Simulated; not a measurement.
# Charge state −1 of V_Al-H in Al2O3 (R-3c)

Aim: the structure, spin and electronic states of V_Al-H in Al2O3 (R-3c) with charge −1. The model is a cell of 80 host atoms with 1 Al taken out and 1 H put in.

Method: plane-wave PAW DFT, PBEsol; relaxation and single points of a defect supercell at fixed charge in a uniform background.

### 1. Starting point

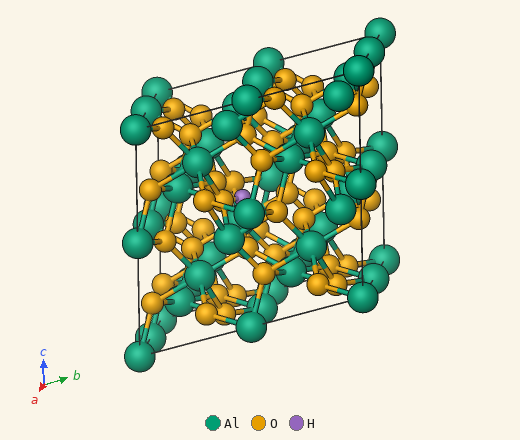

The starting structure, seen slightly off an axis (aluminium teal, oxygen orange, hydrogen purple). Bonds to atoms that aren't drawn are left out. Some periodic images of atoms are drawn too.

The cell holds 80 atoms: 31 Al, 48 O and 1 H. Cell: a = 10.280 Å, b = 10.280 Å, c = 10.280 Å, α = 55.3°, β = 55.3°, γ = 55.3°. It derives from Al2O3 (space group R-3c). Nearest the centre at fractional (0.426, 0.426, 0.426): H80 at 0.87 Å, O25 at 1.86 Å, O19 at 1.86 Å, O48 at 1.86 Å, O17 at 1.97 Å, O24 at 1.97 Å, O46 at 1.97 Å, Al1 at 2.66 Å. The cell carries charge −1.

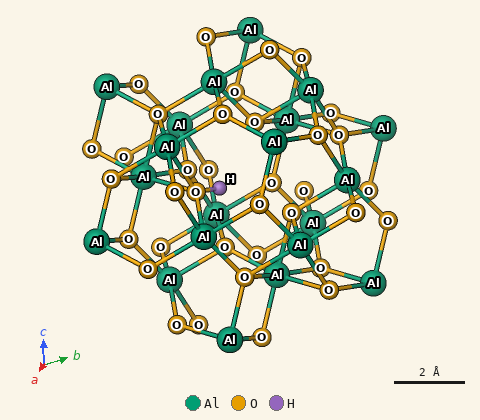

The atoms within 5 Å of the centre.

Known beforehand: the electronic dielectric constant, (3.30, 3.30, 3.26), and the static one, (9.72, 9.72, 11.81), computed on the host (DFPT, PBEsol).

The cell's shortest repeat is 9.5 Å.

The total moment is held at 1 μB.

### 2. Relaxation, PBEsol

Each atom starts 0.05 Å or so off its site in a random direction. Forces are taken at one point at (¼, ¼, ¼). The cell holds 1 electron more than the neutral one, with a uniform background that keeps it neutral on the whole. The electron count is odd, so at least one spin is unpaired; this run locks the moment at 1 μB.

qm1_M1.relax/input.yaml

```yaml
crystal:
  lattice:
    - [4.77386743, 2.75619364, 8.67653806]
    - [-4.77386743, 2.75619364, 8.67653806]
    - [0.0, -5.51238729, 8.67653806]
  atoms:
    - { symbol: Al, position: [0.32396044, 0.32396044, 0.32396044] }
    - { symbol: Al, position: [0.07396044, 0.07396044, 0.07396044] }
    - { symbol: Al, position: [0.17603956, 0.17603956, 0.17603956] }
    - { symbol: O, position: [0.22207012, 0.02792988, 0.375] }
    - { symbol: O, position: [0.47207012, 0.125, 0.27792988] }
    - { symbol: O, position: [0.02792988, 0.375, 0.22207012] }
    - { symbol: O, position: [0.375, 0.22207012, 0.02792988] }
    - { symbol: O, position: [0.125, 0.27792988, 0.47207012] }
    - { symbol: O, position: [0.27792988, 0.47207012, 0.125] }
    - { symbol: Al, position: [0.32396044, 0.32396044, 0.82396044] }
    - { symbol: Al, position: [0.42603956, 0.42603956, 0.92603956] }
    - { symbol: Al, position: [0.07396044, 0.07396044, 0.57396044] }
    - { symbol: Al, position: [0.17603956, 0.17603956, 0.67603956] }
    - { symbol: O, position: [0.22207012, 0.02792988, 0.875] }
    - { symbol: O, position: [0.47207012, 0.125, 0.77792988] }
    - { symbol: O, position: [0.02792988, 0.375, 0.72207012] }
    - { symbol: O, position: [0.375, 0.22207012, 0.52792988] }
    - { symbol: O, position: [0.125, 0.27792988, 0.97207012] }
    - { symbol: O, position: [0.27792988, 0.47207012, 0.625] }
    - { symbol: Al, position: [0.32396044, 0.82396044, 0.32396044] }
    - { symbol: Al, position: [0.42603956, 0.92603956, 0.42603956] }
    - { symbol: Al, position: [0.07396044, 0.57396044, 0.07396044] }
    - { symbol: Al, position: [0.17603956, 0.67603956, 0.17603956] }
    - { symbol: O, position: [0.22207012, 0.52792988, 0.375] }
    - { symbol: O, position: [0.47207012, 0.625, 0.27792988] }
    - { symbol: O, position: [0.02792988, 0.875, 0.22207012] }
    - { symbol: O, position: [0.375, 0.72207012, 0.02792988] }
    - { symbol: O, position: [0.125, 0.77792988, 0.47207012] }
    - { symbol: O, position: [0.27792988, 0.97207012, 0.125] }
    - { symbol: Al, position: [0.32396044, 0.82396044, 0.82396044] }
    - { symbol: Al, position: [0.42603956, 0.92603956, 0.92603956] }
    - { symbol: Al, position: [0.07396044, 0.57396044, 0.57396044] }
    - { symbol: Al, position: [0.17603956, 0.67603956, 0.67603956] }
    - { symbol: O, position: [0.22207012, 0.52792988, 0.875] }
    - { symbol: O, position: [0.47207012, 0.625, 0.77792988] }
    - { symbol: O, position: [0.02792988, 0.875, 0.72207012] }
    - { symbol: O, position: [0.375, 0.72207012, 0.52792988] }
    - { symbol: O, position: [0.125, 0.77792988, 0.97207012] }
    - { symbol: O, position: [0.27792988, 0.97207012, 0.625] }
    - { symbol: Al, position: [0.82396044, 0.32396044, 0.32396044] }
    - { symbol: Al, position: [0.92603956, 0.42603956, 0.42603956] }
    - { symbol: Al, position: [0.57396044, 0.07396044, 0.07396044] }
    - { symbol: Al, position: [0.67603956, 0.17603956, 0.17603956] }
    - { symbol: O, position: [0.72207012, 0.02792988, 0.375] }
    - { symbol: O, position: [0.97207012, 0.125, 0.27792988] }
    - { symbol: O, position: [0.52792988, 0.375, 0.22207012] }
    - { symbol: O, position: [0.875, 0.22207012, 0.02792988] }
    - { symbol: O, position: [0.625, 0.27792988, 0.47207012] }
    - { symbol: O, position: [0.77792988, 0.47207012, 0.125] }
    - { symbol: Al, position: [0.82396044, 0.32396044, 0.82396044] }
    - { symbol: Al, position: [0.92603956, 0.42603956, 0.92603956] }
    - { symbol: Al, position: [0.57396044, 0.07396044, 0.57396044] }
    - { symbol: Al, position: [0.67603956, 0.17603956, 0.67603956] }
    - { symbol: O, position: [0.72207012, 0.02792988, 0.875] }
    - { symbol: O, position: [0.97207012, 0.125, 0.77792988] }
    - { symbol: O, position: [0.52792988, 0.375, 0.72207012] }
    - { symbol: O, position: [0.875, 0.22207012, 0.52792988] }
    - { symbol: O, position: [0.625, 0.27792988, 0.97207012] }
    - { symbol: O, position: [0.77792988, 0.47207012, 0.625] }
    - { symbol: Al, position: [0.82396044, 0.82396044, 0.32396044] }
    - { symbol: Al, position: [0.92603956, 0.92603956, 0.42603956] }
    - { symbol: Al, position: [0.57396044, 0.57396044, 0.07396044] }
    - { symbol: Al, position: [0.67603956, 0.67603956, 0.17603956] }
    - { symbol: O, position: [0.72207012, 0.52792988, 0.375] }
    - { symbol: O, position: [0.97207012, 0.625, 0.27792988] }
    - { symbol: O, position: [0.52792988, 0.875, 0.22207012] }
    - { symbol: O, position: [0.875, 0.72207012, 0.02792988] }
    - { symbol: O, position: [0.625, 0.77792988, 0.47207012] }
    - { symbol: O, position: [0.77792988, 0.97207012, 0.125] }
    - { symbol: Al, position: [0.82396044, 0.82396044, 0.82396044] }
    - { symbol: Al, position: [0.92603956, 0.92603956, 0.92603956] }
    - { symbol: Al, position: [0.57396044, 0.57396044, 0.57396044] }
    - { symbol: Al, position: [0.67603956, 0.67603956, 0.67603956] }
    - { symbol: O, position: [0.72207012, 0.52792988, 0.875] }
    - { symbol: O, position: [0.97207012, 0.625, 0.77792988] }
    - { symbol: O, position: [0.52792988, 0.875, 0.72207012] }
    - { symbol: O, position: [0.875, 0.72207012, 0.52792988] }
    - { symbol: O, position: [0.625, 0.77792988, 0.97207012] }
    - { symbol: O, position: [0.77792988, 0.97207012, 0.625] }
    - { symbol: H, position: [0.518791, 0.357068, 0.447435] }
  host:
    repeats: [2, 2, 2]
    atoms:
      - { symbol: Al, position: [0.64792089, 0.64792089, 0.64792089] }
      - { symbol: Al, position: [0.85207911, 0.85207911, 0.85207911] }
      # ... 8 more atoms of the perfect host
total_charge: -1
basis:
  ecutwfc: 420
  xc_grid: 2
hamiltonian:
  xc: pbesol
kpoints:
  mp_grid: { grid: [1, 1, 1], shift: [0.25, 0.25, 0.25] }
magnetization:
  spin_polarized: true
  initial_magnetization: 1
  spin_locking: { lock_magnetization: hard }
scf:
  occupations: { method: fixed }
  max_iter: 80
output:
  forces: true
  charged_corrections:
    epsilon: [3.3, 3.3, 3.26]
    static_epsilon: [9.72, 9.72, 11.81]
    defect_position: [0.426048, 0.426048, 0.426048]
relax:
  f_tol: 0.02
  max_steps: 80
  random_displacement: { amplitude: 0.05, seed: 6042 }
checkpoint:
  write: "../qm1_M1.relax.run"
  compress: false
  write_wavefunctions: true
  write_every: 100000
```

Launch:

```console
> dft run input.yaml --threads 8 --pin off --max-ram 22609MiB --backend cpu --events-out ev --progress --plain --runs-dir out
```

Numbers of over 12 decimals in the logs are rounded to 6 here.

Log:

```text
[... repeated set-up lines and file paths are left out, and long positions are rounded to six places ...]
Engine: dft, aarch64-unknown-linux-gnu
Pseudopotentials: kind: paw
Pseudopotential: Al, paw, valence charge 3, recommended cutoff 420 eV (normal), Al.paw
Pseudopotential: O, paw, valence charge 6, recommended cutoff 420 eV (normal), O.paw
Pseudopotential: H, paw, valence charge 1, recommended cutoff 420 eV (normal), H.paw
Functional definition: PBEsol
  exchange = pbesol_x
  correlation = pbesol_c
Crystal: 80 atoms, lattice volume = 684.980 Å³
Basis set: ecut = 420 eV, 13367 PW (Γ), exchange–correlation on 144×144×144 points (8 copies of the dense FFT grid, shifted against one another)
Bands: 272, of which v1, the nominal top of the filled ones, is band 192 counted from 1 (191 counted from 0)
Symmetry: 1 space group operations
k-points: 1
Non-local potential: Al, projectors of the file, l = 0: 2, l = 1: 2, l = 2: 1
Non-local potential: O, projectors of the file, l = 0: 2, l = 1: 2, l = 2: 1
Non-local potential: H, projectors of the file, l = 0: 2, l = 1: 1
PAW form: soft (Blöchl's): semilocal exchange-correlation on the pseudo side does not see the compensation charge
PAW frozen core: Al, regenerated for the run's functional, and the local potential with it (the file was generated under x = pbe(κ = 0.804, μ = 0.219515), c = pbe(β = 0.066725))
PAW frozen core: O, regenerated for the run's functional, and the local potential with it (the file was generated under x = pbe(κ = 0.804, μ = 0.219515), c = pbe(β = 0.066725))
PAW one-centre angular grid: Al, 110 points (default); XC on 64 Gauss nodes
PAW one-centre angular grid: O, 110 points (default); XC on 64 Gauss nodes
PAW one-centre angular grid: H, 110 points (default); XC on 64 Gauss nodes
Initial density: superposition of atomic densities (chi_scale 0.1, normalization cell, long waves kept (reshape's long-wave potential 0.16 eV rms))
Starting moments: Σ|m| = 1 μB on 80 of 80 sites
Initial wavefunctions: pseudopotential atomic-orbital guess
Functional: x = pbesol(κ = 0.804, μ = 0.123457), c = pbesol(β = 0.046)
SCF iter   1: F=—  HF=-43325.628542 eV  |F-HF|=—  |Δ(HF+E_count)|=         —  Δρ=5.66e-2 (↑5.56e-2 ↓5.66e-2)  dr2=8.32e1  dr2_m=4.37e-1  M=1.000 μB ∫|m|=1.021 μB  β_m=0.30  ethr=3.10e-3  ⟨swp⟩=5.0  Hψ=1640  notcnv=0  defer=156
preconditioner: auto → Resta (q_TF=auto, 2.476 Å⁻¹)  ε∞=3.3  [insulator: Δε(μ)=0.152 eV  Ē_g=18.194 eV  n_scr=174 (ndim 8)  ℏωp=27.8 eV  f_vac=0.000  ε∞_Penn≈3.3]
spin=Collinear: Resta preconditioning applied to the charge; magnetization (m = ρ↑ − ρ↓) channel mixes plain (no charge-response kernel on spin).
SCF iter   2: F=—  HF=-43307.469740 eV  |F-HF|=—  |Δ(HF+E_count)|=    1.82e1  Δρ=3.37e-2 (↑2.81e-2 ↓3.37e-2)  dr2=2.36e1  dr2_m=5.99e-1  M=1.000 μB ∫|m|=1.040 μB  β_m=0.42  ethr=3.10e-3  ⟨swp⟩=2.5  Hψ=917  notcnv=0  defer=156
SCF iter   3: F=—  HF=-43303.625781 eV  |F-HF|=—  |Δ(HF+E_count)|=    3.84e0  Δρ=2.96e-2 (↑1.67e-2 ↓2.96e-2)  dr2=1.10e1  dr2_m=5.93e-1  M=1.000 μB ∫|m|=1.091 μB  β_m=0.38  ethr=3.10e-3  ⟨swp⟩=3.0  Hψ=784  notcnv=0  defer=157
SCF iter   4: F=—  HF=-43301.893059 eV  |F-HF|=—  |Δ(HF+E_count)|=    1.73e0  Δρ=1.90e-2 (↑1.02e-2 ↓1.90e-2)  dr2=3.64e0  dr2_m=3.63e-1  M=1.000 μB ∫|m|=1.091 μB  β_m=0.57  ethr=2.88e-3  ⟨swp⟩=2.0  Hψ=722  notcnv=0  defer=156
SCF iter   5: F=—  HF=-43301.852352 eV  |F-HF|=—  |Δ(HF+E_count)|=   4.07e-2  Δρ=1.78e-2 (↑6.90e-3 ↓1.78e-2)  dr2=3.53e0  dr2_m=3.03e-1  M=1.000 μB ∫|m|=1.076 μB  β_m=0.50  ethr=9.50e-4  ⟨swp⟩=2.5  Hψ=776  notcnv=0  defer=157
SCF iter   6: F=—  HF=-43301.608818 eV  |F-HF|=—  |Δ(HF+E_count)|=   2.44e-1  Δρ=1.81e-2 (↑1.66e-3 ↓1.81e-2)  dr2=3.20e0  dr2_m=4.94e-1  M=1.000 μB ∫|m|=1.131 μB  β_m=0.42  ethr=9.22e-4  ⟨swp⟩=2.5  Hψ=636  notcnv=0  defer=157
SCF iter   7: F=—  HF=-43301.507562 eV  |F-HF|=—  |Δ(HF+E_count)|=   1.01e-1  Δρ=1.34e-2 (↑1.76e-3 ↓1.34e-2)  dr2=1.61e0  dr2_m=2.39e-1  M=1.000 μB ∫|m|=1.090 μB  β_m=0.41  ethr=8.35e-4  ⟨swp⟩=2.0  Hψ=482  notcnv=0  defer=154
SCF iter   8: F=—  HF=-43301.430700 eV  |F-HF|=—  |Δ(HF+E_count)|=   7.69e-2  Δρ=7.34e-3 (↑6.97e-4 ↓7.34e-3)  dr2=4.45e-1  dr2_m=9.02e-2  M=1.000 μB ∫|m|=1.085 μB  β_m=0.70  ethr=4.20e-4  ⟨swp⟩=2.0  Hψ=396  notcnv=0  defer=155
SCF iter   9: F=—  HF=-43301.466372 eV  |F-HF|=—  |Δ(HF+E_count)|=   3.57e-2  Δρ=1.24e-2 (↑7.60e-4 ↓1.24e-2)  dr2=1.24e0  dr2_m=2.48e-1  M=1.000 μB ∫|m|=1.101 μB  β_m=0.55  ethr=1.16e-4  ⟨swp⟩=2.0  Hψ=716  notcnv=0  defer=157  recentre
SCF iter  10: F=—  HF=-43301.423354 eV  |F-HF|=—  |Δ(HF+E_count)|=   4.30e-2  Δρ=1.59e-3 (↑3.56e-4 ↓1.59e-3)  dr2=2.28e-2  dr2_m=3.38e-3  M=1.000 μB ∫|m|=1.072 μB  β_m=0.45  ethr=1.16e-4  ⟨swp⟩=2.0  Hψ=548  notcnv=0  defer=157
SCF iter  11: F=—  HF=-43301.423190 eV  |F-HF|=—  |Δ(HF+E_count)|=   1.64e-4  Δρ=1.72e-3 (↑1.87e-4 ↓1.72e-3)  dr2=2.41e-2  dr2_m=4.37e-3  M=1.000 μB ∫|m|=1.073 μB  β_m=0.45  ethr=5.96e-6  ⟨swp⟩=2.0  Hψ=692  notcnv=0  defer=157
SCF iter  12: F=—  HF=-43301.422765 eV  |F-HF|=—  |Δ(HF+E_count)|=   4.25e-4  Δρ=9.30e-4 (↑1.06e-4 ↓9.30e-4)  dr2=7.75e-3  dr2_m=1.29e-3  M=1.000 μB ∫|m|=1.074 μB  β_m=0.41  ethr=5.96e-6  ⟨swp⟩=2.0  Hψ=402  notcnv=0  defer=156
[...]
relax step   2: F+E_penalty+E_count = -43303.40956643 eV  Δ(F+E_penalty+E_count) = -1.986e0 eV  max|allowed force component| = 2.467e0 eV/Å  Δτ_max = 0.1392 Å  (16 SCF iters, dr2 threshold 1.00e-4 eV, accepted)
relax step   3: F+E_penalty+E_count = -43304.06375857 eV  Δ(F+E_penalty+E_count) = -6.542e-1 eV  max|allowed force component| = 6.495e0 eV/Å  Δτ_max = 0.1434 Å  (13 SCF iters, dr2 threshold 1.00e-4 eV, accepted)
relax step   4: F+E_penalty+E_count = -43304.59805589 eV  Δ(F+E_penalty+E_count) = -5.343e-1 eV  max|allowed force component| = 6.293e-1 eV/Å  Δτ_max = 0.1468 Å  (12 SCF iters, dr2 threshold 1.00e-4 eV, accepted)
relax step   5: F+E_penalty+E_count = -43304.63101708 eV  Δ(F+E_penalty+E_count) = -3.296e-2 eV  max|allowed force component| = 1.500e-1 eV/Å  Δτ_max = 0.0494 Å  (13 SCF iters, dr2 threshold 2.48e-5 eV, accepted)
relax step   6: F+E_penalty+E_count = -43304.64600905 eV  Δ(F+E_penalty+E_count) = -1.499e-2 eV  max|allowed force component| = 2.863e-2 eV/Å  Δτ_max = 0.0219 Å  (11 SCF iters, dr2 threshold 1.41e-6 eV, accepted)
relax step   7: F+E_penalty+E_count = -43304.64610309 eV  Δ(F+E_penalty+E_count) = -9.404e-5 eV  max|allowed force component| = 4.248e-2 eV/Å  Δτ_max = 0.0280 Å  (13 SCF iters, accepted)
[...]
relax step   8: F+E_penalty+E_count = -43304.64659890 eV  Δ(F+E_penalty+E_count) = -4.958e-4 eV  max|allowed force component| = 7.183e-3 eV/Å  Δτ_max = 0.0179 Å  (11 SCF iters, accepted)
NSCF: frozen V_eff on 1 k-points
the band table was solved once a step of the walk had ended and its energy, with any forces and stress, was formed, with the checks that follow a solve (2826 applications of the Hamiltonian). They found nothing against the state; [...]
SCF converged after 11 iterations
Stability checked in part: among states of this total moment the steps that led to this state did not find it unstable. No probe was made; neither looks for a lower state of another moment (fixed_total_moment; see scf.lower_state_search)
Magnetization: 1.0000 μB (192.0000 up, 191.0000 down)
Absolute magnetization: 1.0865 μB (∫|ρ↑−ρ↓|, with the PAW one-centre terms)
Spin contamination: 0.0011 ħ² per cell (⟨S²⟩ above its minimum at these occupations)
Per-site moments (μB) at R_I (Å): [(-0.000753533, 0.769504), (-8.173731134833719e-5, 0.765149), (-1.7401315749350607e-5, 0.764353), [... 77 left out ...]
Free energy (F): -43304.646599 eV
Harris-Foulkes:  -43304.646599 eV  (|F-HF|=2.04e-9)
Internal energy: -43304.646599 eV  (E = F + TS)
E sigma→0 (E₀):  -43304.646599 eV
Fermi energy:    7.688414 (↑ 7.529617, ↓ 7.688414) eV
--- Per-component energies (eV) ---
  E_band       = 376.120847
  E_kinetic    = 9422.329732
  E_local      = -15998.261835  (includes V_loc(G=0)·N_el)
  E_nonlocal   = 2609.896080
  E_hartree    = 5867.025003
  E_xc         = -4820.433079
  E_vxc        = -5528.393736  (∫ρ·V_xc dr)
  E_paw        = -21442.210786  (= ΣΔE_a)
  E_vpaw       = -1863.619462  (= ΣTr[D̂ρ^β])
  E_aug_tail   = 0.120051  (compensation charges beyond the density's cutoff)
  E_ewald      = -18945.398896
  E_core_change = 2.287129  (= ΣΔE_core)
  E_smearing   = -0.000000  (= −TS)
  E_closure    = 0.000000  (closes the sum)
  E_deformation_potential = -18.262231  (in the stress; not in F)
  Σ components = -43304.646599   (vs F -43304.646599, Δ=0.00e0)
--- Forces (eV/Å), atoms counted from 1 ---
  atom   1  Al    -0.00292017     0.00198924     0.00616140
  atom   2  Al     0.00249386    -0.00127309    -0.00071803
  [... 14 atoms left out ...]
  atom  17  O      0.00153705     0.00273398     0.00180761
  [... 1 atom left out ...]
  atom  19  O      0.00163878    -0.00173452    -0.00106650
  [... 4 atoms left out ...]
  atom  24  O      0.00108741    -0.00027825     0.00058521
  atom  25  O      0.00090336    -0.00157073    -0.00148071
  [... 6 atoms left out ...]
  atom  32  Al    -0.00076536     0.00268393    -0.00434695
  [... 13 atoms left out ...]
  atom  46  O      0.00112749    -0.00260636     0.00232031
  [... 1 atom left out ...]
  atom  48  O     -0.00262069    -0.00200451    -0.00718302
  [... 13 atoms left out ...]
  atom  62  Al    -0.00015418    -0.00281808     0.00018428
  [... 17 atoms left out ...]
  atom  80  H     -0.00475167     0.00066814     0.00245232
  max |Σ_I F_I| component: 7.24e-6 eV/Å
--- Charged-cell corrections in eV (Makov–Payne, q = -1.000 e, ε = [9.720, 9.720, 11.810]) ---
  F (periodic)     = -43304.646599  (uncorrected; the corrections below are reported, never added to it)
  E_corr1          = +0.227441  (monopole, q²α_M/2ε̄L, of the cell on which ε is isotropic)
  F Makov-Payne    = -43304.419158  (F + E_corr1; no measured alignment; for a localised charge, not one spread in a band: unchecked)
  no potential alignment in this run, which stands beside a crystal: run the host's input off dft write-host-input, and read the two finished runs by dft place-levels (neither reads a slab, a wire or a sheet, whose cell leaves a vacuum)
--- Band table (eV) ---
  k-point 0 ↑: bands = ["-11.8964", "-11.5126", "-11.1624", "-10.8482", [... 264 left out ...] "20.4057", "20.4242", "20.4622", "20.4962"]
  k-point 0 ↓: bands = ["-11.8864", "-11.5070", "-11.1485", "-10.8402", [... 264 left out ...] "20.4120", "20.4314", "20.4684", "20.5023"]
--- Relaxed structure (8 steps of the walk, 8 accepted, 0 SCFs on fresh bases) ---
  F+E_penalty+E_count = -43304.64659890 eV   max|allowed force component| = 7.183e-3 eV/Å
  atoms:
    - { symbol: Al, position: [0.330620, 0.330162, 0.329925] }
    - { symbol: Al, position: [0.073748, 0.074363, 0.073527] }
    [... 14 atoms left out ...]
    - { symbol: O, position: [0.371763, 0.208760, 0.532288] }
    [... 1 atom left out ...]
    - { symbol: O, position: [0.266790, 0.475818, 0.636990] }
    [... 4 atoms left out ...]
    - { symbol: O, position: [0.208277, 0.532200, 0.370113] }
    - { symbol: O, position: [0.477127, 0.635621, 0.266475] }
    [... 6 atoms left out ...]
    - { symbol: Al, position: [0.089495, 0.567684, 0.565606] }
    [... 13 atoms left out ...]
    - { symbol: O, position: [0.532311, 0.370841, 0.209421] }
    [... 1 atom left out ...]
    - { symbol: O, position: [0.629234, 0.278023, 0.469714] }
    [... 13 atoms left out ...]
    - { symbol: Al, position: [0.567767, 0.566603, 0.087802] }
    [... 17 atoms left out ...]
    - { symbol: H, position: [0.527804, 0.382799, 0.454733] }
```

Wall time 2 min (8 threads of Arm Neoverse V2, shared host); peak memory 2.3 GiB.

(Part 1 of 2 ends here.)

[Logs are printed without paths, hosts, clocks, repeated set-up lines and the standing remarks that a program may print on its own settings, such as how far it seeks lower states.]

[Hosts, paths, dates, database ids (printed as entryN), source tags and the programs' standing remarks are cut or masked in the printed files.]

[A defect's name tells the site on which it was built; relaxed atoms can leave that site.]

[For some hosts the program warned that the k-mesh of the response run may be too coarse for force constants and the static dielectric constant; such warnings are not shown here.]
